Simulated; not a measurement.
# Counting the atoms in a cell of ZrPbO₃

ZrPbO₃ (space group P4/mbm, No. 127); a = 5.774 Å and c = 4.186 Å. This is the relaxed structure, by PBEsol.

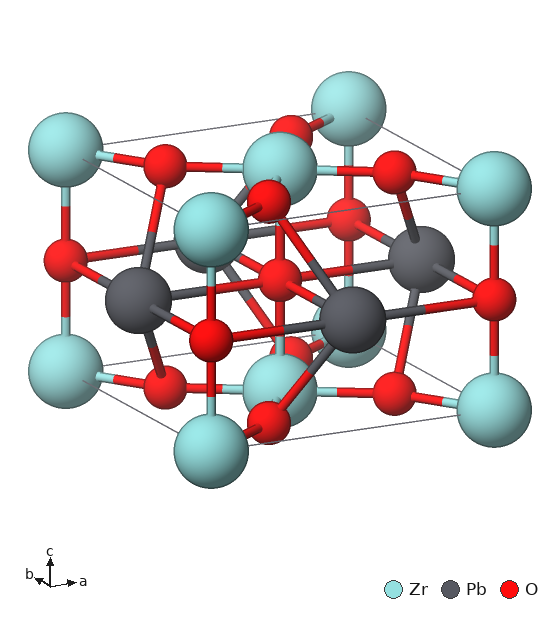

The picture shows more atoms than one cell owns: a corner is shared by eight cells, an edge by four and a face by two. That gives:

```
element        place  drawn  share of each  atoms
     Zr  at a corner      8            1/8      1
     Zr    on a face      2            1/2      1
     Pb    on a face      4            1/2      2
      O   on an edge      4            1/4      1
      O    on a face      8            1/2      4
      O       inside      1              1      1
```

So the cell holds 2 Zr, 2 Pb and 6 O, which is two formula units of ZrPbO₃.

Its volume is 139.55 Å³ and the atoms in it weigh 692.84 u, so the density is 692.84 × 1.6605 / 139.55 = 8.24 g/cm³.

The run says nothing on whether this crystal structure is the stable one.

The run (cell relaxation, PBEsol, ZrPbO3, 10 atoms, k-mesh 8×6×6, cutoff 420 eV) took 56 s on 4 threads of Intel Xeon Platinum 8259CL at 2.50GHz (Skylake/Cascade Lake), shared host.
